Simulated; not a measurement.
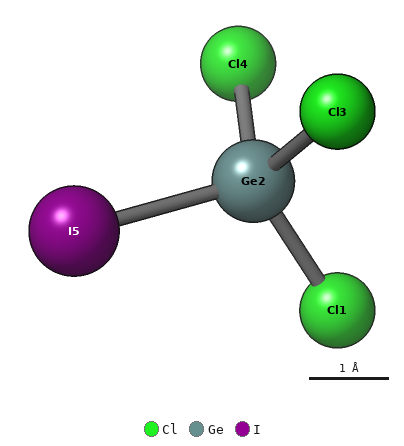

**Figure 1.** The structure (ball-and-stick view, seen at a tilt; atoms are numbered from 1 in the order of the input). Sticks mark near contacts. Bond lengths as drawn: Cl–Ge 2.11 to 2.13 Å and Ge–I 2.49 Å.

## Single-point calculation of GeICl3

The run: single-point calculation of GeICl3. Method and program: UKS r2SCANh-d4/def2-TZVPD.

The geometry was changed on purpose from one at this level: PBE0-D4/def2-TZVP.

The input:
```yaml
crystal:
  periodic: [false, false, false]
  atoms:
    - {symbol: Cl, position_ang: [-1.343888, -0.630654, 1.566832]}
    - {symbol: Ge, position_ang: [0.007842, -0.080271, 0.026522]}
    - {symbol: Cl, position_ang: [1.992495, -0.557228, 0.550786]}
    - {symbol: Cl, position_ang: [-0.458638, -1.224445, -1.707233]}
    - {symbol: I, position_ang: [-0.141289, 2.332751, -0.556883]}
basis:
  gaussian: {orbitals: def2-TZVPD}
magnetization: {spin_polarized: true, initial_magnetization: 0}
hamiltonian: {xc: {name: r2SCANh}, dispersion: d4}
scf: {lower_state_search: full}
```

Command:
```bash
dft run in.yaml --threads 4 --pin off --events-out ev --progress --plain --max-ram 10444MiB
```

Log:
```
Functional definition: r2SCANh
  name "r2SCANh"
  cite "Bursch, Neugebauer, Ehlert & Grimme, J. Chem. Phys. 156, 134105 (2022) doi:10.1063/5.0086040"
  cite "Furness, Kaplan, Ning, Perdew & Sun, J. Phys. Chem. Lett. 11, 8208 (2020) doi:10.1021/acs.jpclett.0c02405"
  cite "Furness, Kaplan, Ning, Perdew & Sun, J. Phys. Chem. Lett. 11, 9248 (2020) doi:10.1021/acs.jpclett.0c03077"
  parent r2scan
  parameter a = 0.1
  parameter k0 = 0.174
  parameter k1 = 0.065
  parameter a1 = 4.9479
  exchange = (1 - a)*r2scan_x(k0 = k0, k1 = k1, a1 = a1) + a*exact_x
  correlation = r2scan_c
1663 factors; their error is unknown
mean field evaluation 1: about -102192.0286 eV, gradient 1.8e1 eV
mean field evaluation 2: about -102191.2529 eV, gradient 2.5e1 eV
mean field evaluation 4: about -102192.9854 eV, gradient 8.7e-1 eV
mean field evaluation 8: about -102193.1916 eV, gradient 7.3e-2 eV
mean field evaluation 16: about -102192.2342 eV, gradient 1.8e1 eV
mean field -102193.19163324 eV, -3755.5305234884 hartree, gradient 2.4e-5 eV, S^2 0.000000; 0 other end points of the search recorded, 0 dependent functions left out
reference -102193.19166616 eV, -3755.5305246982 hartree; 54, 54 occupied and 197, 197 virtual orbitals, 1663 factors
Total energy: -102193.26225990 eV, -3755.5331189704 hartree
```

Results in brief:

```tsv
quantity	value
outcome	converged
total energy	−102193.2623 eV
mean-field energy	−102193.1917 eV
dispersion energy	−0.0706 eV
SCF solution under orbital rotations	stable
hardware	4 threads of Arm Neoverse V2, 23 GiB of memory available, shared host
wall time	19 s (CPU time 72 s)
peak memory	1.6 GiB
```
